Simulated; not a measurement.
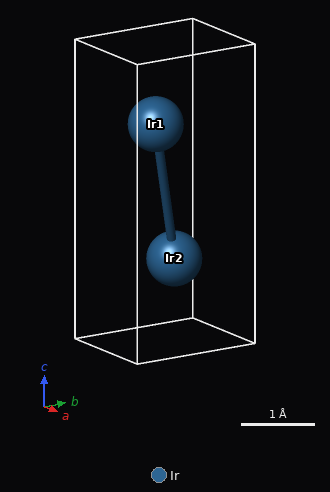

Fig. 1: The input geometry (ball-and-stick view of the cell of the calculation, seen slightly off an axis; atoms are numbered from 1 in the order of the input). Near neighbours in the crystal (not all of them lie inside the picture): Ir has 12 Ir at 2.52 to 2.54 Å.

**Single-point calculation, with input and output: Ir**

System: Ir (P6₃/mmc, 2 atoms in the cell).
Method: DFT LDA, scalar-relativistic, plane waves, PAW, no spin polarisation.

The structure derives from a Materials Project entry. Figures and captions count atoms from 1; the log counts them from 0 in places.

**The program's output**
```
Engine: dft, x86_64-unknown-linux-gnu
Pseudopotentials: kind: paw
Pseudopotential: Ir, paw, valence charge 17, recommended cutoff 420 eV (normal), Ir.paw
Functional definition: SPW92
  exchange = slater_x
  correlation = pw_c
Crystal: 2 atoms, lattice volume = 22.842 Å³
Basis set: ecut = 420 eV, 427 PW (Γ)
Bands: 21, of which v1, the nominal top of the filled ones, is band 17 counted from 1 (16 counted from 0)
Symmetry: 24 space group operations
Space group: P63/mmc (ITA 194), of the structure as read, at distance tolerance 2.8e-5 Å
k-points: 222 of 3240
Non-local potential: Ir, projectors of the file, l = 0: 3, l = 1: 2, l = 2: 2, l = 3: 1
PAW form: soft (Blöchl's): semilocal exchange-correlation on the pseudo side does not see the compensation charge
PAW frozen core: Ir, regenerated for the run's functional, and the local potential with it (the file was generated under x = pbe(κ = 0.804, μ = 0.2195149727645171), c = pbe(β = 0.06672455060314922))
PAW one-centre angular grid: Ir, 590 points (default); XC on 64 Gauss nodes
Initial density: superposition of atomic densities (neutral atoms: chi_scale 0, normalization atom), corrected by the library's trained network
Initial wavefunctions: pseudopotential atomic-orbital guess
Functional: x = slater, c = lda
SCF iter   1: F=—  HF=-23324.992989 eV  |F-HF|=—  |Δ(HF+E_count)|=         —  Δρ=1.26e-2  dr2=7.95e-3  ethr=1.77e-3  ⟨swp⟩=5.0  Hψ=19826  notcnv=0
preconditioner: auto → none  [metal: Δε(μ)=0.018 eV  Ē_g=10.444 eV  σ=0.150 eV  W_gap=0.07  n_scr=8 (ndim 8)  ℏωp=33.0 eV  f_vac=0.000  D(μ)=1.48/eV (n_scr^D=22)  sad-step TF]
SCF iter   2: F=—  HF=-23324.993672 eV  |F-HF|=—  |Δ(HF+E_count)|=   6.84e-4  Δρ=7.00e-3  dr2=2.50e-3  ethr=2.34e-5  ⟨swp⟩=1.6  Hψ=7058  notcnv=0
SCF iter   3: F=—  HF=-23324.993782 eV  |F-HF|=—  |Δ(HF+E_count)|=   1.09e-4  Δρ=2.76e-4  dr2=7.84e-6  ethr=7.35e-6  ⟨swp⟩=2.1  Hψ=6650  notcnv=0
SCF iter   4: F=—  HF=-23324.993782 eV  |F-HF|=—  |Δ(HF+E_count)|=   8.22e-7  Δρ=8.09e-5  dr2=6.13e-7  ethr=2.31e-8  ⟨swp⟩=2.2  Hψ=8457  notcnv=0
iter 5 did not close the SCF: its close was put off for the readings that it lacked (scf_convergence_deferred on its scf_iter line)
SCF iter   5: F=-23324.993782 eV  HF=-23324.993782 eV  |F-HF|=1.01e-8  |Δ(HF+E_count)|=   2.96e-8  Δρ=2.33e-5  dr2=4.48e-8  ethr=1.80e-9  ⟨swp⟩=2.1  Hψ=6740  notcnv=0
SCF iter   6: F=-23324.993782 eV  HF=-23324.993782 eV  |F-HF|=1.27e-9  |Δ(HF+E_count)|=   3.04e-9  Δρ=4.86e-6  dr2=2.42e-9  ethr=1.32e-10  ⟨swp⟩=5.7  Hψ=27921  notcnv=0
SCF 1 converged in 6 iterations: F = -23324.993782 eV  dr2 = 2.42e-9
  greatest PAW one-centre occupation: 1.000 electrons in one spin orbital (limit 2), on the Ir atom at site 1 (counted from 0), in its partial waves of l = 0
SCF converged after 6 iterations
Free energy (F): -23324.993782 eV
Harris-Foulkes:  -23324.993782 eV  (|F-HF|=1.27e-9)
Internal energy: -23324.977246 eV  (E = F + TS)
E sigma→0 (E₀):  -23324.985514 eV
Entropy (-TS):   -0.016536 eV (-8.268 meV/atom)
Fermi energy:    33.295443 eV
--- Per-component energies (eV) ---
  E_band       = 46.927227
  E_kinetic    = 1274.370455
  E_local      = -1650.003988  (includes V_loc(G=0)·N_el)
  E_nonlocal   = 162.870754
  E_hartree    = 676.195788
  E_xc         = -542.348231
  E_vxc        = -612.123837  (∫ρ·V_xc dr)
  E_paw        = -17909.904343  (= ΣΔE_a)
  E_vpaw       = -480.575711  (= ΣTr[D̂ρ^β])
  E_aug_tail   = 0.000111  (compensation charges beyond the density's cutoff)
  E_ewald      = -5336.980996
  E_core_change = 0.823204  (= ΣΔE_core)
  E_smearing   = -0.016536  (= −TS)
  E_closure    = -0.000000  (closes the sum)
  Σ components = -23324.993782   (vs F -23324.993782, Δ=0.00e0)
--- Forces (eV/Å), atoms counted from 1 ---
  atom   1  Ir     0.00000000    -0.00000000     0.00000000
  atom   2  Ir     0.00000000     0.00000000     0.00000000
  max |Σ_I F_I| component: 5.55e-17 eV/Å
--- Stress (GPa, compression-positive) ---
      133.446935      -0.000000       0.000000
        0.000000     133.446935       0.000000
        0.000000       0.000000     117.184328
  P = ⅓ Tr σ = 128.0261 GPa (1280.261 kbar)
--- Band table (eV; the first three rows and the last of 222) ---
  k-point 0: bands = ["-60.5146", "-60.3474", "-18.2465", "-16.8037", "-16.8037", "-16.6391", "-16.5962", "-16.5962", "19.6188", "22.4948", "27.5341", "27.9428", "27.9428", "28.8184", "28.8184", "30.2349", "30.2349", "31.8355", "33.7121", "33.7121", "42.2769"]
  k-point 1: bands = ["-60.5106", "-60.3516", "-18.2098", "-16.7987", "-16.7987", "-16.6815", "-16.6013", "-16.6013", "19.7598", "22.5209", "27.4696", "27.8905", "27.8905", "28.7449", "28.7449", "30.4057", "30.4057", "31.3726", "33.7128", "33.7128", "42.8784"]
  k-point 2: bands = ["-60.4988", "-60.3636", "-18.1027", "-16.8034", "-16.7841", "-16.7841", "-16.6162", "-16.6162", "20.1662", "22.5814", "27.3010", "27.7892", "27.7892", "28.5514", "28.5514", "30.2635", "30.8514", "30.8514", "33.6784", "33.6784", "44.4101"]
  k-point 221: bands = ["-60.2901", "-60.2901", "-17.9276", "-17.9276", "-17.6312", "-17.6312", "-16.9367", "-16.9367", "24.7443", "24.7443", "25.8586", "25.8586", "27.7859", "27.7859", "29.8159", "29.8159", "33.7993", "33.7993", "42.2573", "42.2573", "43.2030"]
```

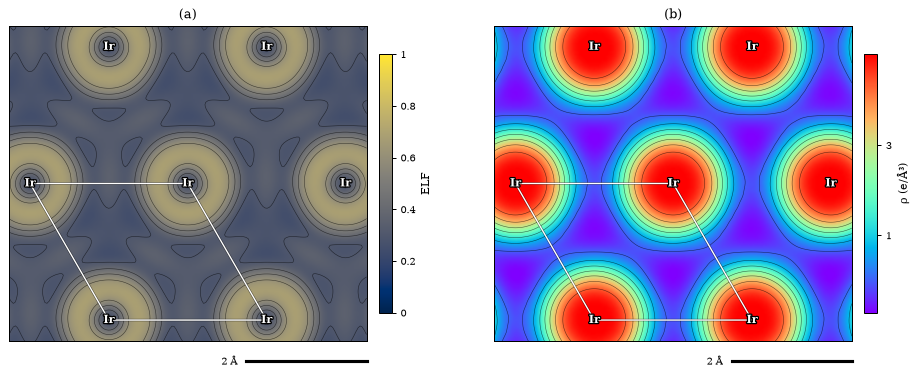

Fig. 2: (a) ELF; (b) valence pseudo-density on the (001) plane of the conventional cell. Atoms in the plane: Ir. Ir–Ir (2.62 Å): the density is about 0.54 e/Å³ at the midpoint; the ELF is about 0.35 at the midpoint (nearly free electrons, as in a simple metal). Away from the nuclei the density in this plane falls to 0.39 e/Å³ at its lowest. The strong features right at Ir lie inside the PAW spheres (semicore, d or f shells) and say nothing about bonding. The fields are those of the smooth PAW valence density.

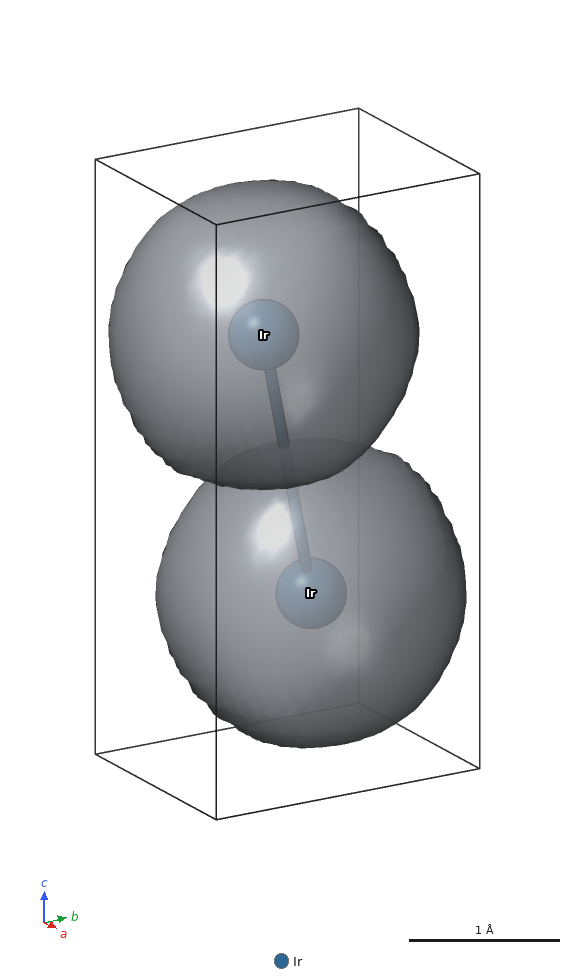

Fig. 3: Isosurface of the valence charge density (pseudo) at 0.8 e/Å³ (grey), seen slightly off an axis. Sticks mark near contacts. The outline is the cell set on symmetry axes. At this value the density breaks into separate islands; it holds about 80 % of the electrons treated as valence (semicore included). It is pinched off along the Ir–Ir (2.52 Å) and Ir–Ir (2.62 Å) contacts. On the grid the lowest density along these lines, outside the cores, is 0.64 e/Å³ (Ir–Ir, 2.52 Å) and 0.54 e/Å³ (Ir–Ir, 2.62 Å).

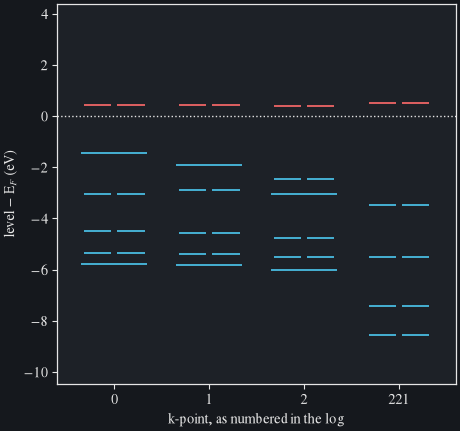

Fig. 4: Kohn–Sham levels near the Fermi level (dotted) at the few k-points that the log prints; levels within 0.02 eV of each other stand side by side. The system is metallic on the full mesh.

This output came from the following input.

**Input**
```yaml
crystal:
  lattice:
    - [2.5159, 0.0, 0.0]
    - [-1.25795, 2.1788333134, 0.0]
    - [0.0, 0.0, 4.1669]
  atoms:
    - { symbol: Ir, position: [0.6666666667, 0.3333333333, 0.75] }
    - { symbol: Ir, position: [0.3333333333, 0.6666666667, 0.25] }
basis:
  ecutwfc: 420
kpoints:
  mp_grid: { grid: [18, 18, 10] }
hamiltonian:
  xc: lda
scf:
  occupations: { method: gaussian, width: 0.15 }
output:
  forces: true
  stress: true
  eigenvalues: true
  write_density: true
  write_potential: true
  elf: true
  volumetric_format: npy
```

Command:
```bash
dft run input.yaml --threads 1 --pin off --max-ram 2048MiB --backend cpu --events-out ev --progress --plain --runs-dir out
```

**Results in brief**

| quantity | value |
| --- | --- |
| outcome | converged |
| space group (tolerance 0.01 Å) | P6₃/mmc (194) |
| electrons treated | 34 |
| free energy | −23324.9938 eV |
| Fermi energy | 33.295 eV |
| gap on the k-point mesh | none (metallic) |
| pressure | 128.03 GPa |
| largest force (length of the vector) | under 0.001 eV/Å |
| hardware | 1 thread of AMD EPYC (Zen 3), 32 GiB of memory available, shared host |
| wall time | 7.8 s |
| peak memory | 0.41 GiB |

**Remarks**

Spin–orbit coupling is left out, which matters for Ir. The cell is under a pressure of 128 GPa at this level, so it is not at its equilibrium volume.
